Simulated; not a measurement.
**Single-point calculation of FeSb$_{2}$ (part 1 of 2)**

The run: single-point calculation of FeSb$_{2}$ (6 atoms in the cell). Method and program: DFT, PBE, plane waves, PAW, spin-polarised.

The structure derives from an entry of the Crystallography Open Database. Figures and captions count atoms from 1; the log counts them from 0 in places.

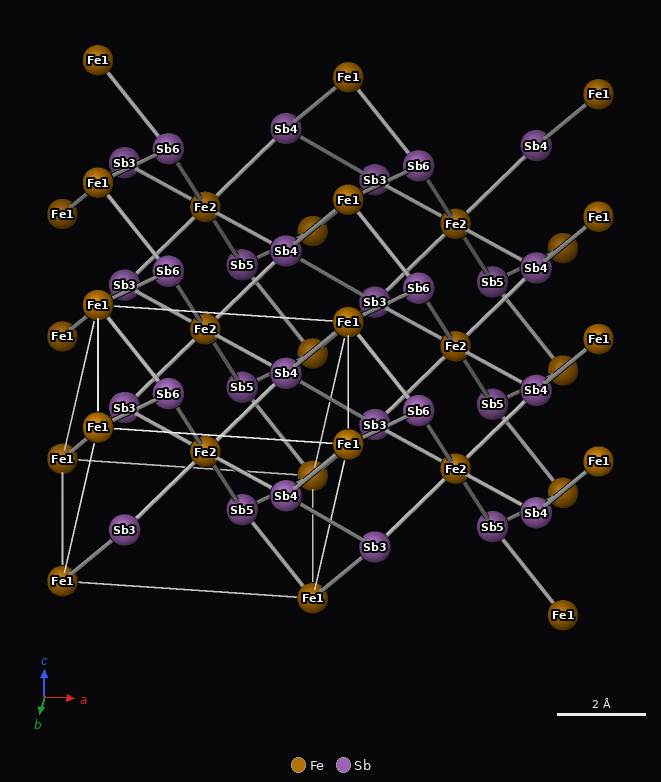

*The structure (ball-and-stick view of the cell of the calculation, repeated 2 × 1 × 3, seen at an oblique angle; atoms are numbered from 1 in the order of the input).*

Near neighbours in the crystal (not all of them lie inside the picture): Fe has 6 Sb at 2.59 Å; Sb has 3 Fe at 2.59 Å and 1 Sb at 2.97 Å.

Input file
```yaml
crystal:
  lattice:
    - [5.7768687268, 0.0, 0.0]
    - [0.0, 6.5367737001, 0.0]
    - [0.0, 0.0, 3.3380460398]
  atoms:
    - { symbol: Fe, position: [0.0, 0.0, 0.0], spin: 2.5 }
    - { symbol: Fe, position: [0.5, 0.5, 0.5], spin: -2.5 }
    - { symbol: Sb, position: [0.1980665545, 0.6445830824, 0.0] }
    - { symbol: Sb, position: [0.8019334455, 0.3554169176, 0.0] }
    - { symbol: Sb, position: [0.6980665545, 0.8554169176, 0.5] }
    - { symbol: Sb, position: [0.3019334455, 0.1445830824, 0.5] }
basis:
  ecutwfc: 300
  ecutrho_ratio: 4
kpoints:
  mp_grid: { grid: [4, 4, 6] }
hamiltonian:
  xc: pbe
scf:
  occupations: { method: gaussian, width: 0.05 }
  lower_state_search: "off"
output:
  forces: true
  stress: true
  eigenvalues: true
  populations: true
magnetization:
  spin_polarized: true
```

Machine: 2 threads of Intel Xeon @ 2.50GHz (Skylake/Cascade Lake), 189 GiB of memory available, shared host.

Launch command:
```bash
dft run input.yaml --threads 2 --pin off --max-ram 5120MiB --backend cpu --events-out ev --progress --plain --runs-dir out
```

The program's output
```
Warning: basis.ecutwfc = 300 eV is below the records' recommended 420 eV, and the density's cutoff is lower with it unless basis.ecutrho_ratio is high enough to keep the records' density cutoff: compare with a run at a higher cutoff
Warning: basis.ecutrho_ratio = 4 (ecutrho = 1200 eV) is below the records' recommended 1680 eV
Engine: dft, x86_64-unknown-linux-gnu
Pseudopotentials: kind: paw
Pseudopotential: Fe, paw, valence charge 16, recommended cutoff 420 eV (normal), Fe.paw
Pseudopotential: Sb, paw, valence charge 15, recommended cutoff 420 eV (normal), Sb.paw
Functional definition: PBE
  parameter kappa = 0.804
  parameter beta = 0.06672455060314922
  exchange = pbe_x(kappa = kappa, mu = beta*pi^2/3)
  correlation = pbe_c(beta = beta)
Crystal: 6 atoms, lattice volume = 126.052 Å³
Basis set: ecut = 300 eV, 1503 PW (Γ), exchange–correlation on 72×80×40 points (8 copies of the dense FFT grid, shifted against one another)
Bands: 59, of which v1, the nominal top of the filled ones, is band 46 counted from 1 (45 counted from 0)
Symmetry: 4 space group operations
Space group: P2/m (ITA 10), of the structure as read, at distance tolerance 5.0e-5 Å
Magnetic group: BNS 58.397 (UNI 495), of the structure as read, at distance tolerance 5.0e-5 Å
k-points: 40 of 96
Non-local potential: Fe, projectors of the file, l = 0: 3, l = 1: 2, l = 2: 3, l = 3: 1
Non-local potential: Sb, projectors of the file, l = 0: 2, l = 1: 2, l = 2: 2, l = 3: 2
PAW form: soft (Blöchl's): semilocal exchange-correlation on the pseudo side does not see the compensation charge
PAW one-centre angular grid: Fe, 590 points (default); XC on 64 Gauss nodes
PAW one-centre angular grid: Sb, 590 points (default); XC on 64 Gauss nodes
Initial density: superposition of atomic densities (chi_scale 0.1, normalization cell)
Starting moments: Σ|m| = 5 μB on 2 of 6 sites
Starting magnetic order: altermagnet, d-wave, planar spin-momentum locking; spin-degenerate planes through Γ normal to [0 1 0], [1 0 0] of the run's lattice
Initial wavefunctions: pseudopotential atomic-orbital guess
Functional: x = pbe(κ = 0.804, μ = 0.2195149727645171), c = pbe(β = 0.06672455060314922)
```

The run behind this (6 atoms in its input) needed 77 s (wall time) on 2 threads of Intel Xeon at 2.5 GHz (Skylake/Cascade Lake). The machine was shared, and the program was a development build.
